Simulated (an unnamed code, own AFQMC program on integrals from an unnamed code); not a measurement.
**B₂H+ (singlet): AFQMC on the coupled-cluster ladder, cc-pVDZ**

How near does AFQMC come to the top of the ladder for B₂H+ (singlet)?

The runs use the unnamed code, Gaussian basis, and an in-house AFQMC program on its integrals; all values are calculated; cc-pVDZ, frozen cores.

The runs, in order: Full CI; PBE (unrestricted); CCSD(T) on RHF; r2SCAN (unrestricted); PBE0 (unrestricted); B3LYP (unrestricted); Full CI in the symmetry of the determinant; wB97M-V (unrestricted); B2PLYP (unrestricted); Full CI; CCSDT(Q) on RHF; CCSDTQ on RHF; CCSD(T) on RHF; CCSD(T) on RHF; PBE (unrestricted); r2SCAN (unrestricted); PBE0 (unrestricted); B3LYP (unrestricted); wB97M-V (unrestricted); B2PLYP (unrestricted); Phaseless AFQMC, CISD trial on RHF; Phaseless AFQMC, single-determinant trial on RHF; Free-projection AFQMC, first-order trial on RHF; UHF; CCSD(T) on UHF; Full CI in the symmetry of the determinant; CCSDT(Q) on UHF; CCSDTQ on UHF; Phaseless AFQMC, CISD trial on UHF; Phaseless AFQMC, single-determinant trial on UHF; Free-projection AFQMC, first-order trial on UHF.

4 further runs of the same task are left out: 4 that didn't finish.

### Step 1. The geometry

The geometry is a PBE0/def2-TZVP stationary point (not a proven minimum) of the parent state, kept for this charge and spin.

3 atoms, charge 1, spin multiplicity 1.

Atoms are counted from 1 here; the program's logs count them from 0.

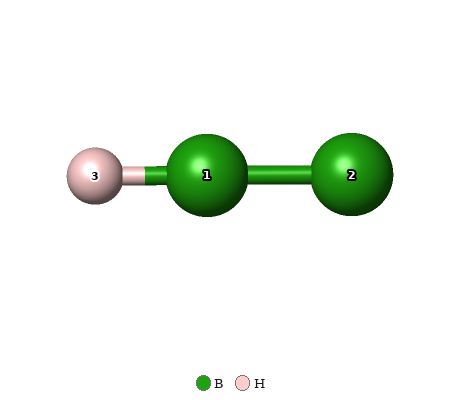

The geometry (boron green, hydrogen pink); atoms are numbered from 1 in the order of the file.

### Step 2. Full CI

in.yaml

```yaml
crystal:
  periodic: [false, false, false]
  atoms:
    - {symbol: B, position_ang: [0.000000, 0.000000, 0.115089]}
    - {symbol: B, position_ang: [0.000000, 0.000000, -1.407623]}
    - {symbol: H, position_ang: [0.000000, 0.000000, 1.292533]}
basis:
  gaussian: {orbitals: cc-pVDZ}
total_charge: 1
correlation: {method: fci, electrons: outside_noble_gas}
```

Started as:

```
$ dft run in.yaml --threads 1 --pin off --events-out ev --progress --plain --max-ram 16896MiB --backend cuda --devices 0, --max-vram 18GiB
```

What it wrote (excerpt; [...] marks lines left out):

```text
Functional definition: HF
  name "HF"
  cite "Fock, Z. Phys. 61, 126 (1930) doi:10.1007/BF01340294"
  parent pbe
[...]
564 factors; integrals over basis functions are off by at most 1.7e-7 eV
[...]
mean field -1343.75556878 eV, -49.3821063224 hartree, gradient 7.2e-6 eV, S^2 0.000000; 12 other end points of the search recorded, 0 dependent functions left out; unrestricted orbitals would lower it
[...]
determinant -1343.71700590 eV, -49.3806891626 hartree, with singles and doubles -1347.52465787 eV, -49.5206177918 hartree
determinant -1342.86097917 eV, -49.3492307607 hartree, with singles and doubles -1346.91927042 eV, -49.4983702133 hartree
unrestricted determinant -1345.81067304 eV, -49.4576300111 hartree, S^2 1.0074
2 core orbitals not correlated: weight in the atoms' cores, before any rotation towards them, 1.000 or more for the frozen orbitals, at most 0.000 for the correlated occupied ones
reference -1343.71700590 eV, -49.3806891626 hartree; 3, 3 occupied and 28, 28 virtual orbitals, 564 factors
state -1348.22527645 eV, -49.5463650496 hartree
Total energy: -1348.22527645 eV, -49.5463650496 hartree
```

It took 11 s on 1 × NVIDIA H100 80GB HBM3 with 1 thread of AMD EPYC 7R13 (Zen 3), shared host; peak host memory 1.5 GiB.

From the report: 5,050,836 determinants, symmetry B1.

### Step 3. PBE (unrestricted)

in.yaml: that of step 2 with these lines changed.

```diff
@@ -9,2 +9,4 @@
 total_charge: 1
-correlation: {method: fci, electrons: outside_noble_gas}
+magnetization: {spin_polarized: true, initial_magnetization: 0}
+hamiltonian: {xc: {name: PBE}}
+output: {orbitals: {seedname: orbitals}}
```

Started as:

```
$ dft run in.yaml --threads 1 --pin off --events-out ev --progress --plain --max-ram 5632MiB --backend cpu
```

What it wrote (excerpt; [...] marks lines left out):

```text
Functional definition: PBE
  name "PBE"
  cite "Perdew, Burke & Ernzerhof, Phys. Rev. Lett. 77, 3865 (1996) doi:10.1103/PhysRevLett.77.3865"
  parent pbe
[...]
366 factors; their error is unknown
[...]
mean field -1350.59787952 eV, -49.6335566041 hartree, gradient 4.3e-6 eV, S^2 1.002854; 13 other end points of the search recorded, 0 dependent functions left out
reference -1350.59790954 eV, -49.6335577073 hartree; 5, 5 occupied and 28, 28 virtual orbitals, 366 factors
Total energy: -1350.59790954 eV, -49.6335577073 hartree
```

Wall time 2.5 s (1 thread of AMD EPYC 7R13 (Zen 3), shared host); peak memory 1.5 GiB.

From the report: ⟨S²⟩ of the determinant 1.003 (pure singlet: 0.00). The determinant is far from a pure spin state, so its energy mixes those of several spin states (harmless only where they are near-degenerate, as at dissociation).

### Step 4. CCSD(T) on RHF

in.yaml: that of step 3 with these lines changed.

```diff
@@ -9,4 +9,3 @@
 total_charge: 1
-magnetization: {spin_polarized: true, initial_magnetization: 0}
-hamiltonian: {xc: {name: PBE}}
-output: {orbitals: {seedname: orbitals}}
+magnetization: {spin_polarized: false}
+correlation: {method: ccsd_t, electrons: outside_noble_gas, hamiltonian_folder: ham}
```

Started as:

```
$ dft run in.yaml --threads 1 --pin off --events-out ev --progress --plain --max-ram 16896MiB --backend cuda --devices 0, --max-vram 18GiB
```

What it wrote (excerpt; [...] marks lines left out):

```text
Functional definition: HF
  name "HF"
  cite "Fock, Z. Phys. 61, 126 (1930) doi:10.1007/BF01340294"
  parent pbe
[...]
308 factors; integrals over basis functions are off by at most 1.3e-3 eV
[...]
mean field -1343.75556989 eV, -49.3821063631 hartree, gradient 7.2e-6 eV, S^2 0.000000; 11 other end points of the search recorded, 0 dependent functions left out; unrestricted orbitals would lower it
[...]
2 core orbitals not correlated: weight in the atoms' cores, before any rotation towards them, 1.000 or more for the frozen orbitals, at most 0.000 for the correlated occupied ones
reference -1343.71700736 eV, -49.3806892166 hartree; 3, 3 occupied and 28, 28 virtual orbitals, 308 factors
second order -2.50457698 eV of doubles, -0.00000000 eV of singles
cycle   1  -3.81874476 eV  change   -4.5e-7 eV  update   2.5e-6
perturbative correction -0.14345428 eV, -0.0052718475 hartree
Total energy: -1347.67920641 eV, -49.5262973457 hartree
```

Wall time 4.9 s (1 × NVIDIA H100 80GB HBM3 with 1 thread of AMD EPYC 7R13 (Zen 3), shared host); peak host memory 1.5 GiB.

From the report: correlation -3.9622 eV; T1 0.018; largest double amplitude 0.21.

This run also writes the integrals to the folder ham.

### Step 5. r2SCAN (unrestricted)

in.yaml: that of step 4 with these lines changed.

```diff
@@ -9,3 +9,3 @@
 total_charge: 1
-magnetization: {spin_polarized: false}
-correlation: {method: ccsd_t, electrons: outside_noble_gas, hamiltonian_folder: ham}
+magnetization: {spin_polarized: true, initial_magnetization: 0}
+hamiltonian: {xc: {name: r2SCAN}}
```

Started as:

```
$ dft run in.yaml --threads 1 --pin off --events-out ev --progress --plain --max-ram 5632MiB --backend cpu
```

What it wrote (excerpt; [...] marks lines left out):

```text
Functional definition: r2SCAN
  name "r2SCAN"
  cite "Furness, Kaplan, Ning, Perdew & Sun, J. Phys. Chem. Lett. 11, 8208 (2020) doi:10.1021/acs.jpclett.0c02405"
  cite "Furness, Kaplan, Ning, Perdew & Sun, J. Phys. Chem. Lett. 11, 9248 (2020) doi:10.1021/acs.jpclett.0c03077"
  parent r2scan
[...]
366 factors; their error is unknown
[...]
mean field -1352.15321472 eV, -49.6907141185 hartree, gradient 1.3e-5 eV, S^2 1.006206; 13 other end points of the search recorded, 0 dependent functions left out
reference -1352.15322437 eV, -49.6907144732 hartree; 5, 5 occupied and 28, 28 virtual orbitals, 366 factors
Total energy: -1352.15322437 eV, -49.6907144732 hartree
```

Run time: 4.9 s. Hardware: 1 thread of AMD EPYC 7R13 (Zen 3), shared host; peak memory 1.5 GiB.

From the report: ⟨S²⟩ of the determinant 1.006 (pure singlet: 0.00). The determinant is far from a pure spin state, so its energy mixes those of several spin states (harmless only where they are near-degenerate, as at dissociation).

### Step 6. PBE0 (unrestricted)

in.yaml: that of step 5 with these lines changed.

```diff
@@ -10,2 +10,3 @@
 magnetization: {spin_polarized: true, initial_magnetization: 0}
-hamiltonian: {xc: {name: r2SCAN}}
+hamiltonian: {xc: {name: PBE0}}
+output: {orbitals: {seedname: orbitals}}
```

Same command.

What it wrote (excerpt; [...] marks lines left out):

```text
Functional definition: PBE0
  name "PBE0"
  cite "Adamo & Barone, J. Chem. Phys. 110, 6158 (1999) doi:10.1063/1.478522"
  cite "Perdew, Burke & Ernzerhof, Phys. Rev. Lett. 77, 3865 (1996) doi:10.1103/PhysRevLett.77.3865"
  parent pbe
[...]
366 factors; their error is unknown
[...]
mean field -1351.09176164 eV, -49.6517064373 hartree, gradient 2.1e-6 eV, S^2 1.003564; 6 other end points of the search recorded, 0 dependent functions left out
reference -1351.09178415 eV, -49.6517072644 hartree; 5, 5 occupied and 28, 28 virtual orbitals, 366 factors
Total energy: -1351.09178415 eV, -49.6517072644 hartree
```

Run time: 1.4 s. Hardware: 1 thread of AMD EPYC 7R13 (Zen 3), shared host; peak memory 1.5 GiB.

From the report: ⟨S²⟩ of the determinant 1.004 (pure singlet: 0.00). The determinant is far from a pure spin state, so its energy mixes those of several spin states (harmless only where they are near-degenerate, as at dissociation).

### Step 7. B3LYP (unrestricted)

in.yaml: that of step 6 with these lines changed.

```diff
@@ -10,3 +10,2 @@
 magnetization: {spin_polarized: true, initial_magnetization: 0}
-hamiltonian: {xc: {name: PBE0}}
-output: {orbitals: {seedname: orbitals}}
+hamiltonian: {xc: {name: B3LYP}}
```

Same command.

What it wrote (excerpt; [...] marks lines left out):

```text
Functional definition: B3LYP
  name "B3LYP"
  cite "Stephens, Devlin, Chabalowski & Frisch, J. Phys. Chem. 98, 11623 (1994) doi:10.1021/j100096a001"
  cite "Becke, Phys. Rev. A 38, 3098 (1988) doi:10.1103/PhysRevA.38.3098"
  cite "Lee, Yang & Parr, Phys. Rev. B 37, 785 (1988) doi:10.1103/PhysRevB.37.785"
  cite "Vosko, Wilk & Nusair, Can. J. Phys. 58, 1200 (1980) doi:10.1139/p80-159"
[...]
366 factors; their error is unknown
[...]
mean field -1353.38371586 eV, -49.7359342015 hartree, gradient 6.8e-6 eV, S^2 1.002639; 6 other end points of the search recorded, 0 dependent functions left out
reference -1353.38390125 eV, -49.7359410143 hartree; 5, 5 occupied and 28, 28 virtual orbitals, 366 factors
Total energy: -1353.38390125 eV, -49.7359410143 hartree
```

It took 1.5 s on 1 thread of AMD EPYC 7R13 (Zen 3), shared host; peak memory 1.5 GiB.

From the report: ⟨S²⟩ of the determinant 1.003 (pure singlet: 0.00). The determinant is far from a pure spin state, so its energy mixes those of several spin states (harmless only where they are near-degenerate, as at dissociation).

### Step 8. Full CI in the symmetry of the determinant

in.yaml: that of step 7 with these lines changed.

```diff
@@ -7,5 +7,4 @@
 basis:
-  gaussian: {orbitals: cc-pVDZ}
+  gaussian: {orbitals: cc-pVDZ, occupation: {up: {"A1": 5}, down: {"A1": 5}}}
 total_charge: 1
-magnetization: {spin_polarized: true, initial_magnetization: 0}
-hamiltonian: {xc: {name: B3LYP}}
+correlation: {method: fci, electrons: outside_noble_gas}
```

Started as:

```
$ dft run in.yaml --threads 1 --pin off --events-out ev --progress --plain --max-ram 16896MiB --backend cuda --devices 0, --max-vram 18GiB
```

What it wrote (excerpt; [...] marks lines left out):

```text
Functional definition: HF
  name "HF"
  cite "Fock, Z. Phys. 61, 126 (1930) doi:10.1007/BF01340294"
  parent pbe
[...]
564 factors; integrals over basis functions are off by at most 1.7e-7 eV
[...]
mean field -1343.71700590 eV, -49.3806891626 hartree, gradient 8.3e-7 eV, S^2 0.000000; 0 other end points of the search recorded, 0 dependent functions left out; unrestricted orbitals would lower it
[...]
unrestricted determinant -1345.81067304 eV, -49.4576300110 hartree, S^2 1.0074
2 core orbitals not correlated: weight in the atoms' cores, before any rotation towards them, 1.000 or more for the frozen orbitals, at most 0.000 for the correlated occupied ones
reference -1343.71700590 eV, -49.3806891626 hartree; 3, 3 occupied and 28, 28 virtual orbitals, 564 factors
state -1347.77945186 eV, -49.5299812980 hartree
Total energy: -1347.77945186 eV, -49.5299812980 hartree
```

Wall time 5.5 s (1 × NVIDIA H100 80GB HBM3 with 1 thread of AMD EPYC 7R13 (Zen 3), shared host); peak host memory 1.5 GiB.

From the report: 5,065,957 determinants, symmetry A1.

### Step 9. wB97M-V (unrestricted)

in.yaml

```yaml
crystal:
  periodic: [false, false, false]
  atoms:
    - {symbol: B, position_ang: [0.000000, 0.000000, 0.115089]}
    - {symbol: B, position_ang: [0.000000, 0.000000, -1.407623]}
    - {symbol: H, position_ang: [0.000000, 0.000000, 1.292533]}
basis:
  gaussian: {orbitals: cc-pVDZ}
total_charge: 1
magnetization: {spin_polarized: true, initial_magnetization: 0}
hamiltonian: {xc: {name: wB97M-V}}
output: {orbitals: {seedname: orbitals}}
```

Started as:

```
$ dft run in.yaml --threads 1 --pin off --events-out ev --progress --plain --max-ram 5632MiB --backend cpu
```

What it wrote (excerpt; [...] marks lines left out):

```text
Functional definition: wB97M-V
  name "wB97M-V"
  cite "Mardirossian & Head-Gordon, J. Chem. Phys. 144, 214110 (2016) doi:10.1063/1.4952647"
  cite "Becke, J. Chem. Phys. 107, 8554 (1997) doi:10.1063/1.475007"
  cite "Vydrov & Van Voorhis, J. Chem. Phys. 133, 244103 (2010) doi:10.1063/1.3521275"
  # Of w^i u^j: cxij and so on, Table III.
[...]
  gx(w, u) = 1 - cx + cx01*u + cx10*w
[...]
      + integral(e_c_pw_mod_opposite_spin*gos(b97_w_opposite, b97_u_opposite)) + vv10(b, c)
366 factors; their error is unknown
112 factors; integrals over basis functions are off by at most 5.3e-6 eV
[...]
mean field -1352.32768978 eV, -49.6971259588 hartree, gradient 8.0e-6 eV, S^2 1.000973; 6 other end points of the search recorded, 0 dependent functions left out
reference -1352.32772087 eV, -49.6971271014 hartree; 5, 5 occupied and 28, 28 virtual orbitals, 366 factors
Total energy: -1352.32772087 eV, -49.6971271014 hartree
```

Wall time 4.9 s (1 thread of AMD EPYC 7R13 (Zen 3), shared host); peak memory 1.5 GiB.

From the report: ⟨S²⟩ of the determinant 1.001 (pure singlet: 0.00). The determinant is far from a pure spin state, so its energy mixes those of several spin states (harmless only where they are near-degenerate, as at dissociation).

### Step 10. B2PLYP (unrestricted)

in.yaml: that of step 9 with these lines changed.

```diff
@@ -10,3 +10,3 @@
 magnetization: {spin_polarized: true, initial_magnetization: 0}
-hamiltonian: {xc: {name: wB97M-V}}
-output: {orbitals: {seedname: orbitals}}
+hamiltonian: {xc: {name: B2PLYP}}
+correlation: {electrons: outside_noble_gas}
```

The command is unchanged.

What it wrote (excerpt; [...] marks lines left out):

```text
Functional definition: B2PLYP
  name "B2PLYP"
  cite "Grimme, J. Chem. Phys. 124, 034108 (2006) doi:10.1063/1.2148954"
  cite "Becke, Phys. Rev. A 38, 3098 (1988) doi:10.1103/PhysRevA.38.3098"
  cite "Lee, Yang & Parr, Phys. Rev. B 37, 785 (1988) doi:10.1103/PhysRevB.37.785"
[...]
308 factors; integrals over basis functions are off by at most 1.3e-3 eV
[...]
mean field -1350.86768101 eV, -49.6434716260 hartree, gradient 9.3e-7 eV, S^2 1.004139; 12 other end points of the search recorded, 0 dependent functions left out
2 core orbitals not correlated: weight in the atoms' cores, before any rotation towards them, 1.000 or more for the frozen orbitals, at most 0.000 for the correlated occupied ones
reference -1350.86779819 eV, -49.6434759325 hartree; 3, 3 occupied and 28, 28 virtual orbitals, 308 factors
second order -2.65924484 eV of doubles, -0.00000000 eV of singles
Total energy: -1351.58579430 eV, -49.6698618027 hartree
```

Run time: 1.9 s. Hardware: 1 thread of AMD EPYC 7R13 (Zen 3), shared host; peak memory 1.5 GiB.

From the report: ⟨S²⟩ of the determinant 1.004 (pure singlet: 0.00). The determinant is far from a pure spin state, so its energy mixes those of several spin states (harmless only where they are near-degenerate, as at dissociation).

### Step 11. Full CI

in.yaml

```yaml
hamiltonian:
  integrals:
    folder: ../ham
correlation: {method: fci}
```

Started as:

```
$ dft run in.yaml --threads 1 --pin off --events-out ev --progress --plain --max-ram 16896MiB --backend cuda --devices 0, --max-vram 18GiB
```

What it wrote:

```text
Functional definition: HF
  name "HF"
  cite "Fock, Z. Phys. 61, 126 (1930) doi:10.1007/BF01340294"
  parent pbe
  exchange = exact_x
  correlation = 0
reference -1343.71700736 eV, -49.3806892166 hartree; 3, 3 occupied and 28, 28 virtual orbitals, 308 factors
state -1348.22527793 eV, -49.5463651042 hartree
Total energy: -1348.22527793 eV, -49.5463651042 hartree
```

It took 8.5 s on 1 × NVIDIA H100 80GB HBM3 with 1 thread of AMD EPYC 7R13 (Zen 3), shared host; peak host memory 1.5 GiB.

From the report: 5,050,836 determinants.

### Step 12. CCSDT(Q) on RHF

in.yaml

```yaml
crystal:
  periodic: [false, false, false]
  atoms:
    - {symbol: B, position_ang: [0.000000, 0.000000, 0.115089]}
    - {symbol: B, position_ang: [0.000000, 0.000000, -1.407623]}
    - {symbol: H, position_ang: [0.000000, 0.000000, 1.292533]}
basis:
  gaussian: {orbitals: cc-pVDZ}
total_charge: 1
magnetization: {spin_polarized: false}
correlation: {method: ccsdt_q, electrons: outside_noble_gas}
```

Same command.

What it wrote (excerpt; [...] marks lines left out):

```text
Functional definition: HF
  name "HF"
  cite "Fock, Z. Phys. 61, 126 (1930) doi:10.1007/BF01340294"
  parent pbe
[...]
564 factors; integrals over basis functions are off by at most 1.7e-7 eV
[...]
mean field -1343.75556878 eV, -49.3821063224 hartree, gradient 7.2e-6 eV, S^2 0.000000; 13 other end points of the search recorded, 0 dependent functions left out; unrestricted orbitals would lower it
[...]
reference -1343.71700590 eV, -49.3806891626 hartree; 3, 3 occupied and 28, 28 virtual orbitals, 564 factors
second order -2.50458638 eV of doubles, -0.00000000 eV of singles
cycle   1  -3.17812322 eV  change   -6.7e-1 eV  update   8.8e-2
[...]
cycle  19  -4.01764059 eV  change    6.0e-7 eV  update   4.5e-7
perturbative correction -0.02774181 eV, -0.0010194928 hartree
Total energy: -1347.76238829 eV, -49.5293542236 hartree
```

It took 7 s on 1 × NVIDIA H100 80GB HBM3 with 1 thread of AMD EPYC 7R13 (Zen 3), shared host; peak host memory 1.5 GiB.

From the report: correlation -4.0454 eV; T1 0.021; largest double amplitude 0.31.

### Step 13. CCSDTQ on RHF

in.yaml: that of step 12 with these lines changed.

```diff
@@ -10,2 +10,2 @@
 magnetization: {spin_polarized: false}
-correlation: {method: ccsdt_q, electrons: outside_noble_gas}
+correlation: {method: ccsdtq, electrons: outside_noble_gas}
```

Launched as before.

What it wrote (excerpt; [...] marks lines left out):

```text
Functional definition: HF
  name "HF"
  cite "Fock, Z. Phys. 61, 126 (1930) doi:10.1007/BF01340294"
  parent pbe
[...]
564 factors; integrals over basis functions are off by at most 1.7e-7 eV
[...]
mean field -1343.75556878 eV, -49.3821063224 hartree, gradient 7.2e-6 eV, S^2 0.000000; 13 other end points of the search recorded, 0 dependent functions left out; unrestricted orbitals would lower it
[...]
2 core orbitals not correlated: weight in the atoms' cores, before any rotation towards them, 1.000 or more for the frozen orbitals, at most 0.000 for the correlated occupied ones
reference -1343.71700590 eV, -49.3806891626 hartree; 3, 3 occupied and 28, 28 virtual orbitals, 564 factors
second order -2.50458638 eV of doubles, -0.00000000 eV of singles
cycle   1  -3.17812322 eV  change   -6.7e-1 eV  update   8.8e-2
[...]
cycle  20  -4.06103667 eV  change   -2.5e-8 eV  update   4.8e-7
Total energy: -1347.77804257 eV, -49.5299295076 hartree
```

Run time: 7 s. Hardware: 1 × NVIDIA H100 80GB HBM3 with 1 thread of AMD EPYC 7R13 (Zen 3), shared host; peak host memory 1.5 GiB.

From the report: correlation -4.0610 eV; T1 0.021; largest double amplitude 0.34.

### Step 14. CCSD(T) on RHF

in.yaml: that of step 13 with these lines changed.

```diff
@@ -7,5 +7,5 @@
 basis:
-  gaussian: {orbitals: cc-pVDZ}
+  gaussian: {orbitals: def2-TZVPP}
 total_charge: 1
 magnetization: {spin_polarized: false}
-correlation: {method: ccsdtq, electrons: outside_noble_gas}
+correlation: {method: ccsd_t, electrons: outside_noble_gas}
```

Launched as before.

What it wrote (excerpt; [...] marks lines left out):

```text
Functional definition: HF
  name "HF"
  cite "Fock, Z. Phys. 61, 126 (1930) doi:10.1007/BF01340294"
  parent pbe
[...]
463 factors; integrals over basis functions are off by at most 1.1e-3 eV
[...]
mean field -1344.06902810 eV, -49.3936257400 hartree, gradient 2.1e-6 eV, S^2 0.000000; 12 other end points of the search recorded, 0 dependent functions left out; unrestricted orbitals would lower it
[...]
reference -1344.03233833 eV, -49.3922774158 hartree; 3, 3 occupied and 71, 71 virtual orbitals, 463 factors
second order -3.10392519 eV of doubles, -0.00000000 eV of singles
cycle   1  -4.33903084 eV  change   -2.9e-6 eV  update   5.4e-6
[...]
cycle   5  -4.33904939 eV  change   -1.9e-6 eV  update   1.1e-6
perturbative correction -0.18553500 eV, -0.0068182856 hartree
Total energy: -1348.55692272 eV, -49.5585528252 hartree
```

Run time: 9 s. Hardware: 1 × NVIDIA H100 80GB HBM3 with 1 thread of AMD EPYC 7R13 (Zen 3), shared host; peak host memory 1.5 GiB.

From the report: correlation -4.5246 eV; T1 0.017; largest double amplitude 0.19.

### Step 15. CCSD(T) on RHF

in.yaml: that of step 14 with these lines changed.

```diff
@@ -7,3 +7,3 @@
 basis:
-  gaussian: {orbitals: def2-TZVPP}
+  gaussian: {orbitals: "def2-QZVPP.json"}
 total_charge: 1
```

Same command.

What it wrote (excerpt; [...] marks lines left out):

```text
Functional definition: HF
  name "HF"
  cite "Fock, Z. Phys. 61, 126 (1930) doi:10.1007/BF01340294"
  parent pbe
[...]
870 factors; integrals over basis functions are off by at most 1.2e-3 eV
[...]
mean field -1344.12484731 eV, -49.3956770582 hartree, gradient 1.9e-6 eV, S^2 0.000000; 12 other end points of the search recorded, 0 dependent functions left out; unrestricted orbitals would lower it
[...]
reference -1344.08807010 eV, -49.3943255206 hartree; 3, 3 occupied and 139, 139 virtual orbitals, 870 factors
second order -3.35258478 eV of doubles, -0.00000000 eV of singles
cycle   1  -4.50846787 eV  change   -3.3e-6 eV  update   4.9e-6
[...]
cycle   4  -4.50848113 eV  change   -3.7e-6 eV  update   1.7e-6
perturbative correction -0.19710851 eV, -0.0072436040 hartree
Total energy: -1348.79365974 eV, -49.5672527501 hartree
```

Wall time 14 s (1 × NVIDIA H100 80GB HBM3 with 1 thread of AMD EPYC 7R13 (Zen 3), shared host); peak host memory 1.5 GiB.

From the report: correlation -4.7056 eV; T1 0.017; largest double amplitude 0.19.

[end of part 1 of 3]
